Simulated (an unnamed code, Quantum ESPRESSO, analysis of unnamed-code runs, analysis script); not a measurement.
# C_N in AlN (P6_3mc): levels and formation energies (Quantum ESPRESSO)

Aim: transition levels and formation energies of C_N in AlN (P6_3mc), from a cell of 72 host atoms with 1 N taken out and 1 C put in.

Main program and level: Quantum ESPRESSO 7.5; Quantum ESPRESSO plane-wave DFT, PBEsol, GBRV 1.5 PBEsol potentials.

## 1. Set-up

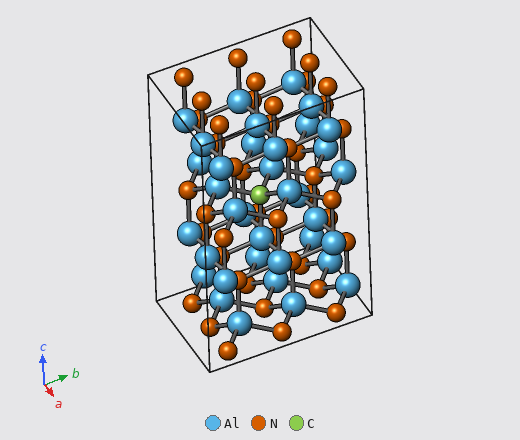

Start, viewed slightly off an axis; aluminium blue, nitrogen orange, carbon green. Some periodic images of atoms are drawn too.

The cell holds 72 atoms: 36 Al, 35 N and 1 C. Its edges and angles: a = 9.345 Å, b = 9.345 Å, c = 9.978 Å, α = 90.0°, β = 90.0°, γ = 120.0°. It derives from AlN (space group P6_3mc). Nearest the centre at fractional (0.556, 0.444, 0.440): C35 at 0.00 Å, Al58 at 1.89 Å, Al26 at 1.89 Å, Al34 at 1.89 Å, Al33 at 1.90 Å, N64 at 3.08 Å, N60 at 3.08 Å, N32 at 3.08 Å.

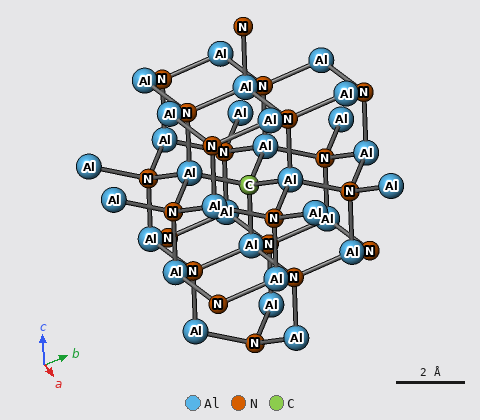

The atoms within 5 Å of the centre.

As a file:

```xyz
72
Lattice="9.3450 0.0000 0.0000 -4.6725 8.0930 0.0000 0.0000 0.0000 9.9778" Properties=species:S:1:pos:R:3 pbc="T T T"
Al    1.5575    0.8992    2.4901
Al    0.0000    1.7984    4.9845
N     1.5575    0.8992    4.3946
N     0.0000    1.7984    1.9002
Al    1.5575    0.8992    7.4790
Al    0.0000    1.7984    9.9734
N     1.5575    0.8992    9.3835
N     0.0000    1.7984    6.8891
Al    0.0000    3.5969    2.4901
Al   -1.5575    4.4961    4.9845
N     0.0000    3.5969    4.3946
N    -1.5575    4.4961    1.9002
Al    0.0000    3.5969    7.4790
Al   -1.5575    4.4961    9.9734
N     0.0000    3.5969    9.3835
N    -1.5575    4.4961    6.8891
Al   -1.5575    6.2945    2.4901
Al   -3.1150    7.1938    4.9845
N    -1.5575    6.2945    4.3946
N    -3.1150    7.1938    1.9002
Al   -1.5575    6.2945    7.4790
Al   -3.1150    7.1938    9.9734
N    -1.5575    6.2945    9.3835
N    -3.1150    7.1938    6.8891
Al    4.6725    0.8992    2.4901
Al    3.1150    1.7984    4.9845
N     4.6725    0.8992    4.3946
N     3.1150    1.7984    1.9002
Al    4.6725    0.8992    7.4790
Al    3.1150    1.7984    9.9734
N     4.6725    0.8992    9.3835
N     3.1150    1.7984    6.8891
Al    3.1150    3.5969    2.4901
Al    1.5575    4.4961    4.9845
C     3.1150    3.5969    4.3946
N     1.5575    4.4961    1.9002
Al    3.1150    3.5969    7.4790
Al    1.5575    4.4961    9.9734
N     3.1150    3.5969    9.3835
N     1.5575    4.4961    6.8891
Al    1.5575    6.2945    2.4901
Al    0.0000    7.1938    4.9845
N     1.5575    6.2945    4.3946
N     0.0000    7.1938    1.9002
Al    1.5575    6.2945    7.4790
Al    0.0000    7.1938    9.9734
N     1.5575    6.2945    9.3835
N     0.0000    7.1938    6.8891
Al    7.7875    0.8992    2.4901
Al    6.2300    1.7984    4.9845
N     7.7875    0.8992    4.3946
N     6.2300    1.7984    1.9002
Al    7.7875    0.8992    7.4790
Al    6.2300    1.7984    9.9734
N     7.7875    0.8992    9.3835
N     6.2300    1.7984    6.8891
Al    6.2300    3.5969    2.4901
Al    4.6725    4.4961    4.9845
N     6.2300    3.5969    4.3946
N     4.6725    4.4961    1.9002
Al    6.2300    3.5969    7.4790
Al    4.6725    4.4961    9.9734
N     6.2300    3.5969    9.3835
N     4.6725    4.4961    6.8891
Al    4.6725    6.2945    2.4901
Al    3.1150    7.1938    4.9845
N     4.6725    6.2945    4.3946
N     3.1150    7.1938    1.9002
Al    4.6725    6.2945    7.4790
Al    3.1150    7.1938    9.9734
N     4.6725    6.2945    9.3835
N     3.1150    7.1938    6.8891
```

Screening for the image-charge correction: ε∞ = (4.51, 4.51, 4.73) along x, y and z, ε0 = (8.19, 8.19, 9.69) along x, y and z, computed on the host (DFPT, PBEsol, ph.x of Quantum ESPRESSO).

The cell's shortest repeat is 9.3 Å.

## 2. Quantum ESPRESSO: the charge states

Each charge needs its own total energy at its own relaxed structure. Quantum ESPRESSO starts from the structures that the unnamed code relaxed in the same cell. A uniform background keeps charged cells neutral.

Method: Quantum ESPRESSO plane-wave DFT, PBEsol, GBRV 1.5 PBEsol potentials. One state in full; the table below says how the others differ.

Input file pw.in:

```
&CONTROL
  calculation = 'relax'
  prefix = 'pwscf'
  outdir = './tmp'
  pseudo_dir = './pseudo'
  tprnfor = .true.
  disk_io = 'low'
  nstep = 70
  forc_conv_thr = 0.00078
  etot_conv_thr = 0.0001
/
&SYSTEM
  ibrav = 0
  nat = 72
  ntyp = 3
  ecutwfc = 40
  ecutrho = 324
  nbnd = 148
  occupations = 'fixed'
  tot_charge = -1
  nosym = .true.
/
&ELECTRONS
  conv_thr = 7d-08
  electron_maxstep = 100
  mixing_beta = 0.5
/
&IONS
  ion_dynamics = 'bfgs'
/
ATOMIC_SPECIES
Al    26.9815 al_pbesol_v1.uspp.F.UPF
N     14.0070 n_pbesol_v1.2.uspp.F.UPF
C     12.0110 c_pbesol_v1.2.uspp.F.UPF
CELL_PARAMETERS angstrom
   9.3449669604   -0.0000000009    0.0000000000
  -4.6724836302    8.0929788684    0.0000000000
   0.0000000000    0.0000000000    9.9778324024
ATOMIC_POSITIONS crystal
Al     0.2237054672    0.1118134202    0.2504957549
Al     0.1125331526    0.2230730700    0.4990598416
[... 23 atom lines left out ...]
Al     0.4444192907    0.2223279279    0.5004936404
[... 1 atom line left out ...]
N      0.4438285125    0.2205514009    0.1865170312
[... 3 atom lines left out ...]
N      0.4425714307    0.2180719494    0.6934814942
Al     0.5554794125    0.4444436422    0.2512777224
Al     0.4441495720    0.5557617588    0.5005298558
C      0.5551486389    0.4448098287    0.4427624510
N      0.4438206526    0.5561388666    0.1865248114
Al     0.5554359488    0.4444932346    0.7429413036
[... 2 atom lines left out ...]
N      0.4424879593    0.5573932190    0.6935016172
[... 17 atom lines left out ...]
Al     0.7776099504    0.5555189982    0.5004767901
[... 1 atom line left out ...]
N      0.7793675989    0.5560766109    0.1865159033
[... 3 atom lines left out ...]
N      0.7818432534    0.5573707159    0.6934665626
[... 7 atom lines left out ...]
N      0.7778033675    0.8886790328    0.6904742130
K_POINTS crystal
1
0.25 0.25 0.25 1.0
```

Input file pp_potential.in:

```
&INPUTPP
  prefix = 'pwscf'
  outdir = './tmp'
  filplot = 'potential.dat'
  plot_num = 11
/
&PLOT
  nfile = 1
  filepp(1) = 'potential.dat'
  iflag = 3
  output_format = 6
  fileout = 'potential.cube'
/
```

Run with:

```
> OMP_NUM_THREADS=1 mpirun -n 4 pw.x -in pw.in > pw.out
> OMP_NUM_THREADS=1 mpirun -n 4 pp.x -in pp_potential.in > pp_potential.out
```

The log of the run:

```text
[shortened: banners, details of potentials and solvers, and blank lines are left out]
     bravais-lattice index     =            0
     lattice parameter (alat)  =      17.6594  a.u.
     unit-cell volume          =    5092.3586 (a.u.)^3
     number of atoms/cell      =           72
     number of atomic types    =            3
     number of electrons       =       288.00
     number of Kohn-Sham states=          148
     kinetic-energy cutoff     =      40.0000  Ry
     charge density cutoff     =     324.0000  Ry
     scf convergence threshold =      7.0E-08
     mixing beta               =       0.5000
     number of iterations used =            8  plain     mixing
     energy convergence thresh.=      1.0E-04
     force convergence thresh. =      7.8E-04
     Exchange-correlation= SLA  PW   PSX  PSC
                           (   1   4  10   8   0   0   0)
     nstep                     =           70
     crystal axes: (cart. coord. in units of alat)
               a(1) = (   1.000000  -0.000000   0.000000 )
               a(2) = (  -0.500000   0.866025   0.000000 )
               a(3) = (   0.000000   0.000000   1.067723 )
     PseudoPot. # 1 for Al read from file:
     al_pbesol_v1.uspp.F.UPF
     Pseudo is Ultrasoft + core correction, Zval =  3.0
[...]
PseudoPot. # 2 for N  read from file:
     n_pbesol_v1.2.uspp.F.UPF
     Pseudo is Ultrasoft + core correction, Zval =  5.0
     PseudoPot. # 3 for C  read from file:
     c_pbesol_v1.2.uspp.F.UPF
     Pseudo is Ultrasoft + core correction, Zval =  4.0
     atomic species   valence    mass     pseudopotential
     Al                3.00    26.98150     Al( 1.00)
     N                 5.00    14.00700     N ( 1.00)
     C                 4.00    12.01100     C ( 1.00)
     No symmetry found
     site n.     atom                  positions (alat units)
         1        Al     tau(   1) = (   0.1677988   0.0968333   0.2674600  )
[...]
number of k points=     1
                       cart. coord. in units 2pi/alat
        k(    1) = (   0.2500000   0.4330127   0.2341432), wk =   2.0000000
     Dense  grid:   501253 G-vectors     FFT dimensions: ( 108, 108, 120)
     Smooth grid:   173997 G-vectors     FFT dimensions: (  72,  72,  75)
     starting charge     286.9149, renormalised to     288.0000
     Self-consistent Calculation
     iteration #  1     ecut=    40.00 Ry     beta= 0.50
     total energy              =    -955.57165146 Ry
     estimated scf accuracy    <      19.79621470 Ry
     iteration #  2     ecut=    40.00 Ry     beta= 0.50
[...]
total energy              =    -961.50299208 Ry
     estimated scf accuracy    <       0.00000016 Ry
     iteration # 13     ecut=    40.00 Ry     beta= 0.50
[...]
k = 0.2500 0.4330 0.2341 ( 21770 PWs)   bands (ev):
    -7.9261  -7.6304  -7.5417  -7.4529  -7.1994  -7.0662  -6.7579  -6.7315
[...]
highest occupied, lowest unoccupied level (ev):     7.6231   12.0738
!    total energy              =    -961.50299209 Ry
     estimated scf accuracy    <       0.00000001 Ry
[...]
convergence has been achieved in  13 iterations
     Forces acting on atoms (cartesian axes, Ry/au):
     atom    1 type  1   force =    -0.00012838    0.00003500   -0.00000935
[...]
Total force =     0.002310     Total SCF correction =     0.000107
[...]
bfgs converged in   1 scf cycles and   0 bfgs steps
[...]
End of BFGS Geometry Optimization
     Final energy             =    -961.5029920875 Ry
[...]
ATOMIC_POSITIONS (crystal)
Al               0.2237054672        0.1118134202        0.2504957549
[...]
JOB DONE.
```

The job ended after 40 s (4 MPI ranks of Intel Xeon 6975P-C (Granite Rapids), shared host; peak memory 1 GiB).

The runs, on 4 MPI ranks of Intel Xeon 6975P-C (Granite Rapids), shared host:

| charge | moment held (μB) | k-points | occupations | outcome | force calls | largest force component (eV/Å) | time |
| --- | --- | --- | --- | --- | --- | --- | --- |
| −1 | no spin | one point at (¼, ¼, ¼) | fixed | converged | 1 | 0.014 | 40 s |
| +1 | no spin | one point at (¼, ¼, ¼) | fixed | converged | 2 | 0.019 | 67 s |
| 0 | 1 | one point at (¼, ¼, ¼) | fixed | converged | 1 | 0.015 | 78 s |

## 3. Corrections and levels

A charged cell interacts with its periodic copies and the background. The energy of a point charge, screened by the host's static dielectric constant, removes the leading part. The potential at far atoms (Gaussian weight of 0.7 Å), less the host's and less the model's, gives a shift, which enters times the charge.

The host is the defect-free supercell at the same k-points; band edges come from the unit cell, dense mesh. Chemical potentials: Al (fcc), C (diamond) and N (N2 molecule), in the same program.

Quantum ESPRESSO, by state, in eV:

| charge | moment (μB) | energy over the host, electrons at the valence top | point-charge term | shift at far sites | its spread | correction |
| --- | --- | --- | --- | --- | --- | --- |
| −1 | 0 | 122.947 | 0.261 | 0.002 | 0.032 | 0.259 |
| +1 | 0 | 122.326 | 0.261 | -0.100 | 0.057 | 0.161 |
| 0 | 1 | 122.323 | 0.000 | -0.033 | 0.020 | 0.000 |

Potentials at atomic sites for charge −1, some of the atoms:

| atom | distance from the model charge, at the starting site (Å) | potential less the host's (eV) | point-charge model (eV) |
| --- | --- | --- | --- |
| Al33 | 1.887 | 0.565 | 0.423 |
| N36 | 3.113 | 0.116 | 0.065 |
| N32 | 3.119 | 0.011 | 0.063 |
| N43 | 3.143 | 0.057 | 0.048 |
| Al65 | 3.637 | -0.021 | -0.008 |
| Al9 | 3.638 | -0.022 | -0.008 |
| N8 | 4.377 | -0.083 | -0.064 |
| Al29 | 4.391 | -0.099 | -0.065 |
| Al38 | 4.772 | -0.041 | -0.063 |
| N44 | 5.370 | -0.050 | -0.086 |
| N24 | 5.376 | -0.114 | -0.086 |
| Al6 | 5.676 | -0.138 | -0.111 |
| N71 | 5.885 | -0.114 | -0.104 |
| Al21 | 6.217 | -0.139 | -0.110 |
| N55 | 7.344 | -0.121 | -0.130 |

Levels between the charges obtained, the lowest state of each, in eV from the valence top:

| level | corrected | uncorrected |
| --- | --- | --- |
| (+1/0) | -0.164 | -0.003 |
| (0/−1) | 0.883 | 0.624 |

Limit set by the element alone; other compounds of these elements are not counted. Chemical potentials from the elements' reference states: Al 0.00 eV, N -2.98 eV, C 0.00 eV. Formation energy by charge state (Al-rich; gap 4.08 eV):

| charge | at valence top (eV) | at conduction bottom (eV) | correction included (eV) |
| --- | --- | --- | --- |
| +1 | 2.31 | 6.38 | 0.16 |
| 0 | 2.14 | 2.14 | 0.00 |
| −1 | 3.03 | -1.05 | 0.26 |

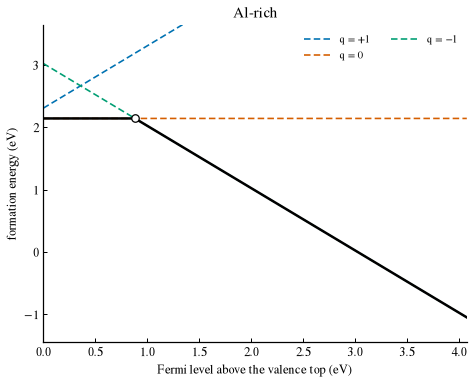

Formation energy against Fermi level; the thick line follows the lowest charge state and circles mark the transition levels.

Limit set by the element alone; other compounds of these elements are not counted. Chemical potentials from the elements' reference states: N 0.00 eV, Al -2.98 eV, C 0.00 eV. Formation energy by charge state (N-rich; gap 4.08 eV):

| charge | at valence top (eV) | at conduction bottom (eV) | correction included (eV) |
| --- | --- | --- | --- |
| +1 | 5.29 | 9.37 | 0.16 |
| 0 | 5.13 | 5.13 | 0.00 |
| −1 | 6.01 | 1.93 | 0.26 |

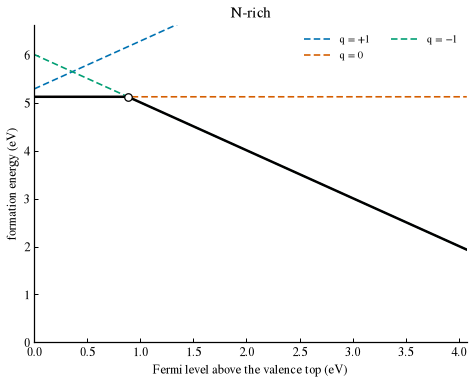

Formation energy against Fermi level; the thick line follows the lowest charge state and circles mark the transition levels.

## 4. Results

```json
{"gap of the host": "4.08 eV", "level (0/minus 1)": "0.88 eV above the valence top", "formation energy at charge 0, Fermi level at the valence top, the exchanged atoms from their elements": "5.13 eV", "formation energy at charge minus 1, Fermi level at the valence top, the exchanged atoms from their elements": "6.01 eV"}
```

**Reading.** With Quantum ESPRESSO, C_N has (0/−1) at 0.88 eV above the valence top, in a gap of 4.08 eV (charges −1 to +1 were run). The largest correction, 0.259 eV at charge −1, is 0.261 eV from the point charge and -0.002 eV from the shift. Of the steps between neighbouring charges, (+1/0) (-0.16 eV) lies outside the gap. Where such a step puts a carrier into a host band, it costs more at these k-points than at the band edge (no band-filling term is applied), and its value means little; where the carrier stays bound, the too small gap or a large relaxation puts the step outside. At this k-point the host supercell misses the unit cell's energy on a dense mesh by 0.016 eV an atom, so the levels may move on a mesh. At charge +1 filled and empty levels lie within 0.3 eV and only the state without spin was run, so a spin-aligned state could be lower. Under Al-rich conditions the lowest formation energy of the charges run is negative for Fermi levels from 3.03 to 4.08 eV. The foreign element is taken from its own standard phase; compounds that it forms with the host's elements would lower its chemical potential, for oxides and fluorides by several eV, and raise these energies as much. The elemental reference is the N2 molecule, taken at 0 K, with no correction of the binding and no zero-point energy. Keep in mind: one k-point off the zone centre stands for the whole zone; the host was not tested for a distortion of lower energy; PBEsol makes the gap too small and tends to spread out bound carriers.

[Logs are printed without paths, hosts, clocks, repeated set-up lines and the standing remarks that a program may print on its own settings, such as how far it seeks lower states.]

[Hosts, paths, dates, database ids (printed as entryN), source tags and the programs' standing remarks are cut or masked in the printed files.]

[Where a table of states has a column of steps, it counts the stored structures, which are thinned; the runs took as many ionic steps or more.]

[For some hosts the program warned that the k-mesh of the response run may be too coarse for force constants and the static dielectric constant; such warnings are not shown here.]
